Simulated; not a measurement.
# Single-point calculation, with input and output: C$_{12}$N

System: C$_{12}$N (slab, 13 atoms in the cell).
Method: DFT, PBE, plane waves, PAW, PAW set soft_1, no spin polarisation.

The structure derives from a Materials Project entry. Figures and captions count atoms from 1; the log counts them from 0 in places.

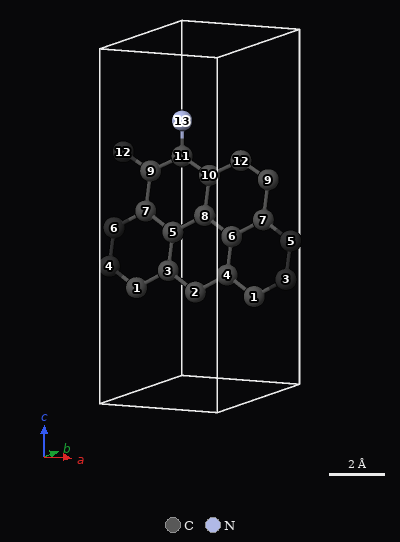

The structure (ball-and-stick view of the cell of the calculation, with the vacuum cut short, seen slightly off an axis; neighbours outside the cell are drawn fainter; atoms are numbered from 1 in the order of the input). Near neighbours in the crystal (not all of them lie inside the picture): C has 2 C at 1.38 to 1.42 Å; C has 3 C at 1.38 to 1.49 Å; C has 2 C at 1.38 Å and 1 N at 1.31 Å; N has 1 C at 1.31 Å.

**The input**
```yaml
crystal:
  lattice:
    - [4.9326910638, 0.0, 0.0]
    - [-1.2331727659, 8.7858796652, 0.0]
    - [0.0, 0.0, 20.2907138818]
  atoms:
    - { symbol: C, position: [0.0197005045, 0.0788020181, 0.197134513] }
    - { symbol: C, position: [0.5197005045, 0.0788020181, 0.197134513] }
    - { symbol: C, position: [0.2746256306, 0.0985025226, 0.2311704222] }
    - { symbol: C, position: [0.7746256306, 0.0985025226, 0.2311704222] }
    - { symbol: C, position: [0.2844758829, 0.1379035317, 0.2992422405] }
    - { symbol: C, position: [0.7844758829, 0.1379035317, 0.2992422405] }
    - { symbol: C, position: [0.0392966979, 0.1571967124, 0.3324023561] }
    - { symbol: C, position: [0.5392966979, 0.1571967124, 0.3324023561] }
    - { symbol: C, position: [0.0496769462, 0.1987212371, 0.4035397332] }
    - { symbol: C, position: [0.5496769462, 0.1987212371, 0.4035397332] }
    - { symbol: C, position: [0.3040736101, 0.2163107364, 0.4332382751] }
    - { symbol: C, position: [0.8040736101, 0.2163107364, 0.4332382751] }
    - { symbol: "N", position: [0.3040736101, 0.2163107364, 0.4978324902] }
basis:
  xc_grid: 1
kpoints:
  mp_grid: { grid: [6, 3, 1], shift: [0.5, 0.5, 0.0] }
hamiltonian:
  xc: pbe
  pseudopotentials: { kind: paw, paw: { folder: soft_1 } }
scf:
  occupations: { method: cold, width: 0.2 }
output:
  forces: true
  eigenvalues: true
efield:
  axis: 3
  dipole_correction: true
  ramp_width: 0.04
```

Machine: 4 threads of Arm Neoverse V1, 24 GiB of memory available, shared host.

Command:
```bash
dft run input.yaml --threads 4 --pin off --max-ram 12288MiB --backend cpu --events-out ev --progress --plain --runs-dir out
```

**Log**
```
Engine: dft, aarch64-unknown-linux-gnu
Pseudopotentials: kind: paw
Pseudopotential: C, paw, valence charge 4, recommended cutoff 420 eV (normal), [file]
Pseudopotential: N, paw, valence charge 5, recommended cutoff 420 eV (normal), [file]
Functional definition: PBE
  parameter kappa = 0.804
  parameter beta = 0.06672455060314922
  exchange = pbe_x(kappa = kappa, mu = beta*pi^2/3)
  correlation = pbe_c(beta = beta)
Crystal: 13 atoms, lattice volume = 879.360 Å³
Basis set: ecut = 420 eV, 17169 PW (Γ)
Bands: 40, of which v1, the nominal top of the filled ones, is band 27 counted from 1 (26 counted from 0)
Symmetry: 1 space group operations
Space group: P1 (ITA 1), of the structure as read, at distance tolerance 9.6e-5 Å
k-points: 9 of 18 (time reversal used)
Non-local potential: C, projectors of the file, l = 0: 2, l = 1: 2, l = 2: 1
Non-local potential: N, projectors of the file, l = 0: 2, l = 1: 2, l = 2: 1
PAW form: soft (Blöchl's): semilocal exchange-correlation on the pseudo side does not see the compensation charge
PAW one-centre angular grid: C, 110 points (default); XC on 64 Gauss nodes
PAW one-centre angular grid: N, 110 points (default); XC on 64 Gauss nodes
Initial density: superposition of atomic densities (neutral atoms: chi_scale 0, normalization atom)
Initial wavefunctions: pseudopotential atomic-orbital guess
Functional: x = pbe(κ = 0.804, μ = 0.2195149727645171), c = pbe(β = 0.06672455060314922)
SCF iter   1: F=—  HF=-3388.302160 eV  |F-HF|=—  |Δ(HF+E_count)|=         —  Δρ=4.60e-2  dr2=1.76e1  ethr=3.10e-3  p=0.000 e·Å  D=4.20e-8 V/Å  ΔV_dip=-0.00 eV  dr2_dipole=4.57e-1  V_vac-E_F(+/−)=8.62/8.62 eV  ⟨swp⟩=10.8  Hψ=2182  notcnv=0  defer=22
efield: sawtooth ramp at fractional position 0.8275 (placed from the atoms, in the widest stretch of the axis that holds none; the zero of the levels goes with the place), width 0.0400; the density the first Hamiltonian is built on has a dipole p = 0.000 e·Å; the dipole correction subtracts the counter field D = 4.20e-8 V/Å, which shifts the + side's vacuum level by -0.00 eV against the − side's; the planar-averaged density in the ramp window peaks in size at 3.6e-7 e/Å³
preconditioner: auto → LDOS  [metal: Δε(μ)=0.074 eV  Ē_g=13.314 eV  σ=0.200 eV  W_gap=0.26  n_scr=84 (ndim 8)  ℏωp=8.8 eV  f_vac=0.766  D(μ)=7.93/eV (n_scr^D=22)  β→1.0]
SCF iter   2: F=—  HF=-3382.405794 eV  |F-HF|=—  |Δ(HF+E_count)|=    5.90e0  S|Δr|=    0.00e0  Δρ=1.94e-2  dr2=5.75e0  ethr=3.10e-3  p=0.127 e·Å  D=2.62e-2 V/Å  ΔV_dip=-0.53 eV  dr2_dipole=2.11e-1  V_vac-E_F(+/−)=6.45/6.99 eV  ⟨swp⟩=5.8  Hψ=1071  notcnv=0  defer=48
SCF iter   3: F=—  HF=-3381.917818 eV  |F-HF|=—  |Δ(HF+E_count)|=   4.88e-1  S|Δr|=    0.00e0  Δρ=9.32e-3  dr2=1.24e0  ethr=3.10e-3  p=-0.011 e·Å  D=-2.24e-3 V/Å  ΔV_dip=0.05 eV  dr2_dipole=1.19e-1  V_vac-E_F(+/−)=6.87/6.83 eV  ⟨swp⟩=5.3  Hψ=797  notcnv=0  defer=43
SCF iter   4: F=—  HF=-3381.849729 eV  |F-HF|=—  |Δ(HF+E_count)|=   6.81e-2  S|Δr|=    0.00e0  Δρ=5.38e-3  dr2=9.24e-1  ethr=2.34e-3  p=-0.037 e·Å  D=-7.64e-3 V/Å  ΔV_dip=0.16 eV  dr2_dipole=1.97e-1  V_vac-E_F(+/−)=6.75/6.60 eV  ⟨swp⟩=3.7  Hψ=446  notcnv=0  defer=39
SCF iter   5: F=—  HF=-3381.831836 eV  |F-HF|=—  |Δ(HF+E_count)|=   1.79e-2  S|Δr|=    0.00e0  Δρ=3.52e-3  dr2=2.10e-1  ethr=1.74e-3  p=-0.084 e·Å  D=-1.74e-2 V/Å  ΔV_dip=0.35 eV  dr2_dipole=3.21e-2  V_vac-E_F(+/−)=6.70/6.35 eV  ⟨swp⟩=3.1  Hψ=482  notcnv=0  defer=36
SCF iter   6: F=—  HF=-3381.819898 eV  |F-HF|=—  |Δ(HF+E_count)|=   1.19e-2  S|Δr|=    0.00e0  Δρ=2.14e-3  dr2=1.41e-1  ethr=3.96e-4  p=-0.098 e·Å  D=-2.02e-2 V/Å  ΔV_dip=0.41 eV  dr2_dipole=2.89e-2  V_vac-E_F(+/−)=6.68/6.27 eV  ⟨swp⟩=2.4  Hψ=411  notcnv=0  defer=35
SCF iter   7: F=—  HF=-3381.813102 eV  |F-HF|=—  |Δ(HF+E_count)|=   6.80e-3  S|Δr|=    0.00e0  Δρ=1.02e-3  dr2=1.58e-2  ethr=2.66e-4  p=-0.129 e·Å  D=-2.66e-2 V/Å  ΔV_dip=0.54 eV  dr2_dipole=2.04e-3  V_vac-E_F(+/−)=6.65/6.11 eV  ⟨swp⟩=1.3  Hψ=342  notcnv=0  defer=35
SCF iter   8: F=—  HF=-3381.813895 eV  |F-HF|=—  |Δ(HF+E_count)|=   7.93e-4  S|Δr|=    0.00e0  Δρ=5.39e-4  dr2=6.05e-3  ethr=2.98e-5  p=-0.131 e·Å  D=-2.69e-2 V/Å  ΔV_dip=0.55 eV  dr2_dipole=1.13e-3  V_vac-E_F(+/−)=6.65/6.10 eV  ⟨swp⟩=2.1  Hψ=414  notcnv=0  defer=34
SCF iter   9: F=—  HF=-3381.814202 eV  |F-HF|=—  |Δ(HF+E_count)|=   3.07e-4  S|Δr|=    0.00e0  Δρ=1.61e-4  dr2=2.12e-4  ethr=1.14e-5  p=-0.128 e·Å  D=-2.64e-2 V/Å  ΔV_dip=0.54 eV  dr2_dipole=4.29e-7  V_vac-E_F(+/−)=6.65/6.11 eV  ⟨swp⟩=2.3  Hψ=467  notcnv=0  defer=34
SCF iter  10: F=—  HF=-3381.814297 eV  |F-HF|=—  |Δ(HF+E_count)|=   9.56e-5  S|Δr|=    0.00e0  Δρ=7.32e-5  dr2=5.92e-5  ethr=4.00e-7  p=-0.126 e·Å  D=-2.60e-2 V/Å  ΔV_dip=0.53 eV  dr2_dipole=1.57e-6  V_vac-E_F(+/−)=6.65/6.12 eV  ⟨swp⟩=2.6  Hψ=540  notcnv=0  defer=34
SCF iter  11: F=—  HF=-3381.814344 eV  |F-HF|=—  |Δ(HF+E_count)|=   4.63e-5  S|Δr|=    0.00e0  Δρ=2.10e-5  dr2=5.33e-6  ethr=1.12e-7  p=-0.126 e·Å  D=-2.59e-2 V/Å  ΔV_dip=0.52 eV  dr2_dipole=4.31e-7  V_vac-E_F(+/−)=6.65/6.13 eV  ⟨swp⟩=2.3  Hψ=534  notcnv=0  defer=34
SCF iter  12: F=—  HF=-3381.814346 eV  |F-HF|=—  |Δ(HF+E_count)|=   2.82e-6  S|Δr|=    0.00e0  Δρ=6.87e-6  dr2=3.59e-7  ethr=1.00e-8  p=-0.126 e·Å  D=-2.59e-2 V/Å  ΔV_dip=0.52 eV  dr2_dipole=4.45e-9  V_vac-E_F(+/−)=6.65/6.13 eV  ⟨swp⟩=2.3  Hψ=448  notcnv=0  defer=34
SCF iter  13: F=-3381.814347 eV  HF=-3381.814347 eV  |F-HF|=8.06e-8  |Δ(HF+E_count)|=   8.77e-7  S|Δr|=    0.00e0  Δρ=1.74e-6  dr2=3.56e-8  ethr=1.89e-10  p=-0.126 e·Å  D=-2.58e-2 V/Å  ΔV_dip=0.52 eV  dr2_dipole=3.34e-9  V_vac-E_F(+/−)=6.65/6.13 eV  ⟨swp⟩=28.8  Hψ=3118  notcnv=0
SCF 1 converged in 13 iterations: F = -3381.814347 eV  dr2 = 3.56e-8
  greatest PAW one-centre occupation: 0.843 electrons in one spin orbital (limit 2), on the N atom at site 12 (counted from 0), in its partial waves of l = 0
```

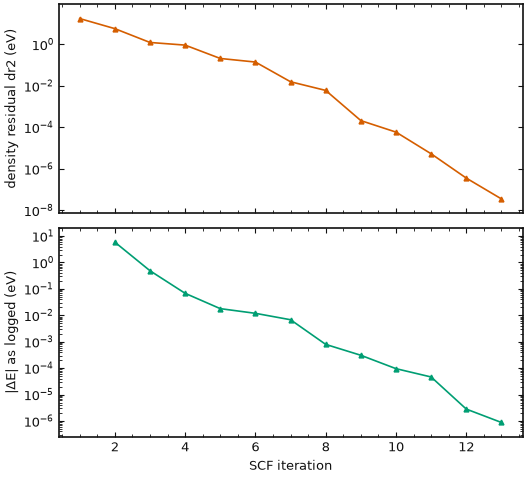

Convergence of the self-consistent field: density residual dr2 and size of the energy change against the SCF iteration. The residual falls at every step.

```
SCF converged after 13 iterations
Stability not checked: this state was not tested for a lower state beside it, because cold or Methfessel-Paxton smearing, or corrected tetrahedra, fill the levels in a way that the test cannot read (fill_not_monotonic; see scf.lower_state_search)
Free energy (F): -3381.814347 eV
Harris-Foulkes:  -3381.814347 eV  (|F-HF|=8.06e-8)
Internal energy: -3381.781994 eV  (E = F + TS)
E sigma→0 (E₀):  -3381.803563 eV
Entropy (-TS):   -0.032354 eV (-2.489 meV/atom)
Fermi energy:    -4.485569 eV
Dipole field:    D = -0.025887 V/Å  (p = -0.125800 e·Å, saw-weighted, corrected)
Work function:   Φ+ = 6.6509 eV   Φ− = 6.1257 eV
Levels:          The Fermi level and band energies are counted from a zero that moves with the ramp; work functions are not
--- Per-component energies (eV) ---
  E_band       = -669.967093
  E_kinetic    = 1164.062643
  E_local      = -15454.294544  (includes V_loc(G=0)·N_el)
  E_nonlocal   = 323.463157
  E_hartree    = 7081.697827
  E_xc         = -612.469461
  E_vxc        = -754.773432  (∫ρ·V_xc dr)
  E_paw        = -1326.690165  (= ΣΔE_a)
  E_vpaw       = -111.435782  (= ΣTr[D̂ρ^β])
  E_aug_tail   = 0.000975  (compensation charges beyond the density's cutoff)
  E_efield     = 0.001628  (sawtooth field / dipole correction)
  E_vefield    = -0.392602  (∫n·V_field dr)
  E_ewald      = 5442.445947
  E_smearing   = -0.032354  (= −TS)
  E_closure    = 0.000000  (closes the sum)
  Σ components = -3381.814347   (vs F -3381.814347, Δ=0.00e0)
--- Forces (eV/Å), atoms counted from 1 ---
  atom   1  C     -0.34461126     0.44808326     1.72424040
  atom   2  C      0.34464540     0.44805317     1.72422875
  atom   3  C     -0.00001336    -0.81919087    -3.06812574
  atom   4  C     -0.00003435    -0.73510523    -2.92015254
  atom   5  C     -0.00052056     0.27007218     0.98587468
  atom   6  C     -0.00051715     0.24990510     1.14659333
  atom   7  C     -0.54710096     0.27669531     1.01890668
  atom   8  C      0.54807173     0.27667785     1.01886986
  atom   9  C     -2.35612557    -0.41136235    -3.28974064
  atom  10  C      2.35582662    -0.41137220    -3.28964501
  atom  11  C      0.00020655    -0.11926283     4.10967621
  atom  12  C      0.00018120     0.13058390     0.81803295
  atom  13  N     -0.00000512     0.39630909     0.02238074
  max |Σ_I F_I| component: 1.14e-3 eV/Å
--- Band table (eV; the first three rows and the last of 9) ---
  k-point 0: bands = ["-23.4823", "-22.4663", "-20.5820", "-19.6540", "-18.6750", "-18.5559", "-17.4494", "-16.6578", "-15.9546", "-14.8272", "-14.2098", "-12.0562", "-11.4219", "-11.2778", "-10.7683", "-10.3915", "-9.8485", "-9.6460", "-8.0819", "-7.9925", "-7.8708", "-7.2035", "-6.4375", "-5.9551", "-4.9511", "-4.7901", "-4.5152", "-4.1176", "-3.6566", "-2.8305", "-2.2417", "-1.1970", "-0.3251", "-0.0150", "1.1172", "1.5188", "1.6942", "2.2939", "2.3944", "2.5901"]
  k-point 1: bands = ["-23.4823", "-22.4663", "-20.5820", "-19.6540", "-18.6750", "-18.5559", "-17.4494", "-16.6578", "-15.9546", "-14.8272", "-14.2098", "-12.0562", "-11.4219", "-11.2779", "-10.7683", "-10.3915", "-9.8486", "-9.6460", "-8.0818", "-7.9925", "-7.8709", "-7.2036", "-6.4375", "-5.9551", "-4.9511", "-4.7901", "-4.5152", "-4.1172", "-3.6566", "-2.8308", "-2.2419", "-1.1972", "-0.3130", "0.4278", "0.6456", "1.5440", "1.6876", "2.0343", "2.1582", "2.6685"]
  k-point 2: bands = ["-23.4823", "-22.4663", "-20.5820", "-19.6540", "-18.6750", "-18.5559", "-17.4494", "-16.6578", "-15.9546", "-14.8272", "-14.2098", "-12.0562", "-11.4219", "-11.2777", "-10.7684", "-10.3915", "-9.8485", "-9.6460", "-8.0819", "-7.9925", "-7.8708", "-7.2036", "-6.4375", "-5.9551", "-4.9511", "-4.7901", "-4.5152", "-4.1176", "-3.6566", "-2.8304", "-2.2417", "-1.1970", "-0.3286", "-0.0476", "1.0873", "1.6336", "1.6858", "2.3349", "2.3833", "2.5765"]
  k-point 8: bands = ["-23.0087", "-22.1411", "-21.6015", "-20.4770", "-19.5512", "-18.2348", "-17.3589", "-15.0841", "-14.1354", "-13.9858", "-13.0885", "-12.8943", "-12.0302", "-11.8653", "-10.7299", "-10.4799", "-10.3545", "-10.0504", "-9.5793", "-9.0829", "-8.0669", "-7.8924", "-6.9398", "-6.0116", "-4.9703", "-4.6518", "-4.4751", "-4.4253", "-4.1818", "-1.8509", "-0.9295", "0.4859", "0.8745", "1.7352", "2.0470", "2.1215", "2.2570", "2.6412", "2.9085", "3.0710"]
```

**Results in brief**

```csv
quantity,value
outcome,converged
electrons treated,53
free energy,−3381.8143 eV
Fermi energy,−4.486 eV
gap on the k-point mesh,none (metallic)
largest force (length of the vector),4.111 eV/Å
wall time,11 s (CPU time 43 s)
peak memory,1.1 GiB
```

**Remarks**

Settings chosen away from the usual ones: kpoints.mp_grid.shift set to [0.5, 0.5, 0.0]; basis.xc_grid set to 1; scf.occupations.method set to cold (from gaussian); scf.occupations.width set to 0.2 (from 0.1); basis.ecutwfc removed. These settings are looser than, or depart from, a standard set-up, so the numbers are not reference values for this system. The cell holds an odd number of electrons but the run has no spin polarisation, so it comes out as a metal.
